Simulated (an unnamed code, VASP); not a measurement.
# WO3 in two plane-wave programs

Aim: how closely do two programs agree when they are given the same cell, functional and k mesh?

Calculated with the unnamed code; plane waves, with VASP 6.6.1 beside it; band structure at LDA, spin-orbit coupling and single point at LDA.

### Step 1. The structure

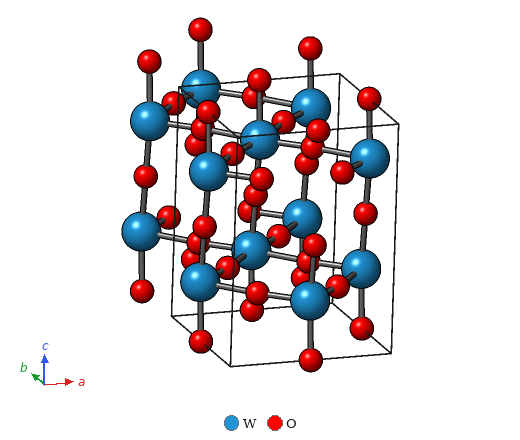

The starting structure, seen slightly off an axis (tungsten blue, oxygen red). 1×2×1 cells are drawn. This picture shows the conventional cell, with its axes. Bonds to atoms that aren't drawn are left out. Some periodic images of atoms are drawn too.

### Step 2. VASP: band structure, LDA, spin-orbit coupling

The same path points are solved in both programs, so levels can be compared one by one.

Lines of VASP's logs that name or quote its potential files are left out.

The input, INCAR:

```
SYSTEM = WO3
PREC = Accurate
ENCUT = 440
EDIFF = 1E-08
NELM = 100
ISMEAR = 0
SIGMA = 0.01
LREAL = .FALSE.
ALGO = Normal
GGA = CA
LNONCOLLINEAR = .TRUE.
MAGMOM = 0 0 0 0 0 0 0 0 0 0 0 0 0 0 0 0 0 0 0 0 0 0 0 0
NBANDS = 80
GGA_COMPAT = .FALSE.
LASPH = .TRUE.
LSORBIT = .TRUE.
LMAXMIX = 4
LORBIT = 11
LWAVE = .TRUE.
LCHARG = .FALSE.
KPAR = 4
```

The input, POSCAR:

```
WO3
1.0
    2.7390828700     -2.7407524700      0.0000000000
    2.7390828700      2.7407524700      0.0000000000
    0.0000000000      0.0000000000      7.6975634000
W O
2 6
Direct
    0.5427626603      0.4572373397      0.7500000000
    0.4572373397      0.5427626603      0.2500000000
    0.5000000000      0.5000000000      0.5000000000
    0.5000000000      0.5000000000      0.0000000000
    0.4923503384      0.0057351137      0.2500000000
    0.9942648863      0.5076496616      0.2500000000
    0.5076496616      0.9942648863      0.7500000000
    0.0057351137      0.4923503384      0.7500000000
```

The input, KPOINTS:

```
Automatic mesh
0
Gamma
4 4 2
0 0 0
```

The input, KPOINTS_OPT:

```
Line mode
8
Line-mode
Reciprocal
  0.00000000   0.00000000   0.00000000 GAMMA
  0.49969550   0.49969550   0.00000000 X

  0.49969550   0.49969550   0.00000000 X
  0.00000000   0.50000000   0.00000000 S

  0.00000000   0.50000000   0.00000000 S
  0.00000000   0.50000000   0.50000000 R

  0.00000000   0.50000000   0.50000000 R
  0.49969550   0.49969550   0.50000000 A

  0.49969550   0.49969550   0.50000000 A
  0.00000000   0.00000000   0.50000000 Z

  0.00000000   0.00000000   0.50000000 Z
  0.00000000   0.00000000   0.00000000 GAMMA

  0.00000000   0.00000000   0.00000000 GAMMA
 -0.50000000   0.50000000   0.00000000 Y

 -0.50000000   0.50000000   0.00000000 Y
 -0.49969550   0.50030450   0.00000000 X1

 -0.49969550   0.50030450   0.00000000 X1
 -0.49969550   0.50030450   0.50000000 A1

 -0.49969550   0.50030450   0.50000000 A1
 -0.50000000   0.50000000   0.50000000 T

 -0.50000000   0.50000000   0.50000000 T
 -0.50000000   0.50000000   0.00000000 Y

  0.00000000   0.00000000   0.50000000 Z
 -0.50000000   0.50000000   0.50000000 T
```

PAW data sets: W_sv_GW and O_GW (LDA family, release 64).

The run is started by

```bash
$ mpirun -np 8 vasp_ncl
```

Numbers of over 12 decimals in the logs are rounded to 6 here.

What it wrote:

```text
[banner, memory and clock lines left out]
running    8 mpi-ranks, on    1 nodes
 distrk:  each k-point on    2 cores,    4 groups
 distr:  one band on    1 cores,    2 groups

 POSCAR found type information on POSCAR W O
 POSCAR found :  2 types and       8 ions
|                                                                             |
|           W    W    AA    RRRRR   N    N  II  N    N   GGGG   !!!           |
|           W    W   A  A   R    R  NN   N  II  NN   N  G    G  !!!           |
|           W    W  A    A  R    R  N N  N  II  N N  N  G       !!!           |
|           W WW W  AAAAAA  RRRRR   N  N N  II  N  N N  G  GGG   !            |
|           WW  WW  A    A  R   R   N   NN  II  N   NN  G    G                |
|           W    W  A    A  R    R  N    N  II  N    N   GGGG   !!!           |
|                                                                             |
|     For optimal performance we recommend to set                             |
|       NCORE = 2 up to number-of-cores-per-socket                            |
|     NCORE specifies how many cores store one orbital (NPAR=cpu/NCORE).      |
|     This setting can greatly improve the performance of VASP for DFT.       |
|     The default, NCORE=1 might be grossly inefficient on modern             |
|     multi-core architectures or massively parallel machines. Do your        |
|     Unfortunately you need to use the default for GW and RPA                |
|     calculations (for HF NCORE is supported but not extensively tested      |
|     yet).                                                                   |
|                                                                             |

 LDA part: xc-table for (Slater(with rela. corr.)+CA(PZ))
 , standard interpolation
 POSCAR, INCAR and KPOINTS ok, starting setup
 FFT: planning ... GRIDC
 FFT: planning ... GRID_SOFT
 FFT: planning ... GRID
 WAVECAR not read
 entering main loop
       N       E                     dE             d eps       ncg     rms          rms(c)
DAV:   1     0.746856700283E+03    0.74686E+03   -0.34111E+04  2376   0.140E+03
DAV:   2    -0.389038192639E+02   -0.78576E+03   -0.75003E+03  3256   0.632E+02
DAV:   3    -0.107987519829E+03   -0.69084E+02   -0.68463E+02  2832   0.176E+02
DAV:   4    -0.110336577931E+03   -0.23491E+01   -0.23436E+01  3240   0.327E+01
DAV:   5    -0.110393493226E+03   -0.56915E-01   -0.56899E-01  2928   0.448E+00    0.102E+02
DAV:   6    -0.882530286677E+02    0.22140E+02   -0.10455E+02  3192   0.724E+01    0.146E+02
DAV:   7    -0.901727721859E+02   -0.19197E+01   -0.70219E+00  3128   0.168E+01    0.127E+02
DAV:   8    -0.935144255237E+02   -0.33417E+01   -0.43694E+01  3128   0.478E+01    0.173E+02
DAV:   9    -0.875046893332E+02    0.60097E+01   -0.12906E+01  2920   0.261E+01    0.280E+02
DAV:  10    -0.896984496902E+02   -0.21938E+01   -0.10709E+01  3176   0.195E+01    0.225E+02
DAV:  11    -0.874966060158E+02    0.22018E+01   -0.18755E+00  3208   0.103E+01    0.136E+02
DAV:  12    -0.869460318391E+02    0.55057E+00   -0.13647E+00  3136   0.789E+00    0.467E+01
DAV:  13    -0.869312026306E+02    0.14829E-01   -0.20196E-01  3352   0.333E+00    0.857E+00
DAV:  14    -0.869312388721E+02   -0.36241E-04   -0.85612E-03  3048   0.670E-01    0.771E+00
[...]
DAV:  19    -0.869246786549E+02    0.45975E-03   -0.10494E-03  3144   0.226E-01    0.206E-01
DAV:  20    -0.869246856754E+02   -0.70205E-05   -0.74119E-05  2904   0.669E-02    0.617E-02
DAV:  21    -0.869246886532E+02   -0.29778E-05   -0.46650E-06  3312   0.144E-02    0.113E-01
DAV:  22    -0.869246847359E+02    0.39173E-05   -0.54242E-06  3224   0.205E-02    0.314E-02
DAV:  23    -0.869246843433E+02    0.39259E-06   -0.15530E-06  3184   0.789E-03    0.290E-02
DAV:  24    -0.869246843175E+02    0.25799E-07   -0.12430E-07  3112   0.320E-03    0.199E-02
DAV:  25    -0.869246844643E+02   -0.14676E-06   -0.60119E-08  2944   0.163E-03    0.937E-04
DAV:  26    -0.869246844713E+02   -0.70131E-08   -0.19037E-09  1408   0.428E-04
   1 F= -.86924684E+02 E0= -.86924684E+02  d E =0.000000E+00  mag=    -0.0000    -0.0000    -0.0000
 Start KPOINTS_OPT (optional k-point list driver)
k-point batch [1-14\96]
       N       E                     dE             ncg
DAV:   1    -0.235714507627E+04   -0.22274E+05     2384
DAV:   2    -0.131629280626E+05   -0.10806E+05     3384
DAV:   3    -0.140533279696E+05   -0.89040E+03     2976
DAV:   4    -0.140930755370E+05   -0.39748E+02     3232
DAV:   5    -0.140941408896E+05   -0.10654E+01     3120
DAV:   6    -0.140941810744E+05   -0.40185E-01     3312
DAV:   7    -0.140941821600E+05   -0.10856E-02     3184
DAV:   8    -0.140941822155E+05   -0.55491E-04     3336
DAV:   9    -0.140941822192E+05   -0.36409E-05     2952
DAV:  10    -0.140941822195E+05   -0.32968E-06     2136
DAV:  11    -0.140941822195E+05   -0.33486E-07     1880
DAV:  12    -0.140941822195E+05   -0.23592E-08     1704
[...]
k-point batch [85-96\96]
       N       E                     dE             ncg
DAV:   1     0.218095720288E+04   -0.20173E+05     2064
DAV:   2    -0.702043530778E+04   -0.92014E+04     2880
DAV:   3    -0.778764105781E+04   -0.76721E+03     2504
DAV:   4    -0.782057915572E+04   -0.32938E+02     2776
DAV:   5    -0.782159047227E+04   -0.10113E+01     2752
DAV:   6    -0.782161786931E+04   -0.27397E-01     2816
DAV:   7    -0.782161874380E+04   -0.87450E-03     2808
DAV:   8    -0.782161878637E+04   -0.42570E-04     2816
DAV:   9    -0.782161878899E+04   -0.26149E-05     2496
DAV:  10    -0.782161878923E+04   -0.24074E-06     1864
DAV:  11    -0.782161878925E+04   -0.18093E-07     1640
DAV:  12    -0.782161878925E+04   -0.12715E-08     1408
 writing wavefunctions
```

OUTCAR, selected parts (step 2):

```text
ion  position               nearest neighbor table
   1  0.543  0.457  0.750-   7 1.80   8 1.80   3 1.94   4 1.94   7 2.09   8 2.09
   2  0.457  0.543  0.250-   5 1.80   6 1.80   3 1.94   4 1.94   6 2.09   5 2.09
   3  0.500  0.500  0.500-   1 1.94   2 1.94
   4  0.500  0.500  0.000-   1 1.94   2 1.94
   5  0.492  0.006  0.250-   2 1.80   2 2.09
   6  0.994  0.508  0.250-   2 1.80   2 2.09
   7  0.508  0.994  0.750-   1 1.80   1 2.09
   8  0.006  0.492  0.750-   1 1.80   1 2.09

  LATTYP: Found a base centered orthorhombic cell.
 ALAT       =     5.4781657400
 B/A-ratio  =     1.0006095471
 C/A-ratio  =     1.4051351794

 Subroutine GETGRP returns: Found  8 space group operations
 (whereof  4 operations were pure point group operations)

The static configuration has the point symmetry C_2h.
 The point group associated with its full space group is D_2h.

 Found     14 irreducible k-points:

   k-points           NKPTS =     14   k-points in BZ     NKDIM =     14   number of bands    NBANDS=     80

   dimension x,y,z NGX =    28 NGY =   28 NGZ =   54
   dimension x,y,z NGXF=    56 NGYF=   56 NGZF=  108

   ENCUT  =  440.0 eV  32.34 Ry    5.69 a.u.   6.63  6.63 13.17*2*pi/ulx,y,z

   NELECT =      64.0000    total number of electrons

 k-points in reciprocal lattice and weights: Automatic mesh
   0.00000000  0.00000000  0.00000000       0.031
   0.25000000  0.00000000  0.00000000       0.125
   0.50000000  0.00000000  0.00000000       0.062
   0.25000000  0.25000000  0.00000000       0.062
   0.50000000  0.25000000  0.00000000       0.125
  -0.25000000  0.25000000  0.00000000       0.062
   0.50000000  0.50000000  0.00000000       0.031
   0.00000000  0.00000000  0.50000000       0.031
   0.25000000  0.00000000  0.50000000       0.125
[...]
-0.25000000  0.25000000  0.50000000       0.062
   0.50000000  0.50000000  0.50000000       0.031

 average (electrostatic) potential at core
       1 -95.4514       2 -95.4514       3 -73.8015       4 -73.8015       5 -74.1648
       6 -74.1648       7 -74.1648       8 -74.1648

 E-fermi :   1.4661

 k-point     1 :       0.0000    0.0000    0.0000
  band No.  band energies     occupation
    ...
     60       0.0162      1.00000
     61       0.2334      1.00000
     62       0.2334      1.00000
     63       0.2564      1.00000
     64       0.2564      1.00000
     65       2.0342      0.00000
     66       2.0342      0.00000
     67       2.4049      0.00000
     68       2.4049      0.00000
     69       3.1497      0.00000
    ...

 k-point     2 :       0.2500    0.0000    0.0000
  band No.  band energies     occupation
    ...
     60      -0.0155      1.00000
     61       0.2396      1.00000
     62       0.2396      1.00000
     63       0.5838      1.00000
     64       0.5838      1.00000
     65       2.2251      0.00000
     66       2.2251      0.00000
     67       3.7358      0.00000
     68       3.7358      0.00000
     69       4.0308      0.00000
    ...

 k-point     3 :       0.5000    0.0000    0.0000
  band No.  band energies     occupation
    ...
     60      -0.0099      1.00000
     61       0.2453      1.00000
     62       0.2453      1.00000
     63       1.1997      1.00000
     64       1.1997      1.00000
     65       2.2410      0.00000
     66       2.2410      0.00000
     67       5.0053      0.00000
     68       5.0053      0.00000
     69       5.1948      0.00000
    ...

  Total       -8.4811302     -8.0374542    -14.4174827      0.0000000     -0.0000000      0.0000000
  in kB     -117.5725824   -111.4219709   -199.8673083      0.0000000     -0.0000000      0.0000000
  external PRESSURE =    -142.9539539 kB  Pullay stress =       0.0000000 kB

  energy-cutoff  :      440.00
  volume of cell :      115.57
      direct lattice vectors                 reciprocal lattice vectors
     2.739082870 -2.740752470  0.000000000     0.182542852 -0.182431652  0.000000000
     2.739082870  2.740752470  0.000000000     0.182542852  0.182431652  0.000000000
     0.000000000  0.000000000  7.697563400     0.000000000  0.000000000  0.129911239

 POSITION                                       TOTAL-FORCE (eV/Angst)
 -----------------------------------------------------------------------------------
      2.73908     -0.23440      5.77317        -0.000000     -0.272462      0.000000
      2.73908      0.23440      1.92439        -0.000000      0.272462     -0.000000
      2.73908      0.00000      3.84878        -0.000000      0.000000      0.000000
      2.73908      0.00000      0.00000        -0.000000      0.000000      0.000000
      1.36430     -1.33369      1.92439        -0.116258     -0.157027      0.000000
      4.11387     -1.33369      1.92439         0.116258     -0.157027      0.000000
      4.11387      1.33369      5.77317         0.116258      0.157027     -0.000000
      1.36430      1.33369      5.77317        -0.116258      0.157027      0.000000
 -----------------------------------------------------------------------------------
    total drift:                                0.000000      0.000000     -0.000000

  FREE ENERGIE OF THE ION-ELECTRON SYSTEM (eV)
  ---------------------------------------------------
  free  energy   TOTEN  =       -86.9246844713 eV

  energy  without entropy=      -86.9246844713  energy(sigma->0) =      -86.92468447

 Spin-Orbit-Coupling matrix elements
 Ion:    1  E_soc:     -3.1482163
 Ion:    2  E_soc:     -3.1482163
 Ion:    3  E_soc:     -0.0008262
 Ion:    4  E_soc:     -0.0008262
 Ion:    5  E_soc:     -0.0008286
 Ion:    6  E_soc:     -0.0008286
 Ion:    7  E_soc:     -0.0008286
 Ion:    8  E_soc:     -0.0008286

 total charge
# of ion       s       p       d       f       tot
--------------------------------------------------
    1        3.206   6.088   2.697   0.251  12.243
    2        3.206   6.088   2.697   0.251  12.243
    3        1.535   3.435   0.000   0.000   4.970
    4        1.535   3.435   0.000   0.000   4.970
    5        1.546   3.433   0.000   0.000   4.979
    6        1.546   3.433   0.000   0.000   4.979
    7        1.546   3.433   0.000   0.000   4.979
    8        1.546   3.433   0.000   0.000   4.979
--------------------------------------------------
tot         15.668  32.778   5.395   0.502  54.342

 magnetization (x)
# of ion       s       p       d       f       tot
--------------------------------------------------
    1        0.000   0.000   0.000   0.000   0.000
    2        0.000   0.000   0.000   0.000   0.000
    3        0.000   0.000   0.000   0.000   0.000
    4       -0.000  -0.000   0.000   0.000  -0.000
    5        0.000   0.000   0.000   0.000   0.000
    6        0.000  -0.000   0.000   0.000  -0.000
    7       -0.000  -0.000   0.000   0.000  -0.000
    8        0.000   0.000   0.000   0.000   0.000
--------------------------------------------------
tot         -0.000  -0.000   0.000   0.000  -0.000

 magnetization (y)
# of ion       s       p       d       f       tot
--------------------------------------------------
    1        0.000   0.000   0.000   0.000   0.000
    2        0.000   0.000   0.000   0.000   0.000
    3        0.000   0.000   0.000   0.000   0.000
    4        0.000   0.000   0.000   0.000   0.000
    5        0.000   0.000   0.000   0.000   0.000
    6        0.000   0.000   0.000   0.000   0.000
    7        0.000   0.000   0.000   0.000   0.000
    8        0.000   0.000   0.000   0.000   0.000
--------------------------------------------------
tot          0.000   0.000   0.000   0.000   0.000

 magnetization (z)
# of ion       s       p       d       f       tot
--------------------------------------------------
    1        0.000   0.000   0.000   0.000   0.000
    2        0.000   0.000   0.000   0.000   0.000
    3        0.000   0.000   0.000   0.000   0.000
    4        0.000   0.000   0.000   0.000   0.000
    5        0.000  -0.000   0.000   0.000  -0.000
    6       -0.000   0.000   0.000   0.000   0.000
    7        0.000  -0.000   0.000   0.000  -0.000
    8       -0.000   0.000   0.000   0.000   0.000
--------------------------------------------------
tot          0.000   0.000   0.000   0.000   0.000

[... 3 further parts left out ...]
```

The run ends at a pressure of -14.30 GPa, with forces up to 0.27 eV/Å.

(Continued in part 2 of 2.)

[Lines on the potential files, build, host, timing and source positions are cut from VASP's logs without a mark.]

[Logs are printed without paths, hosts, clocks, repeated set-up lines and the standing remarks that a program may print on its own settings, such as how far it seeks lower states.]

[Hosts, paths, dates, database ids (printed as entryN), source tags and the programs' standing remarks are cut or masked in the printed files.]
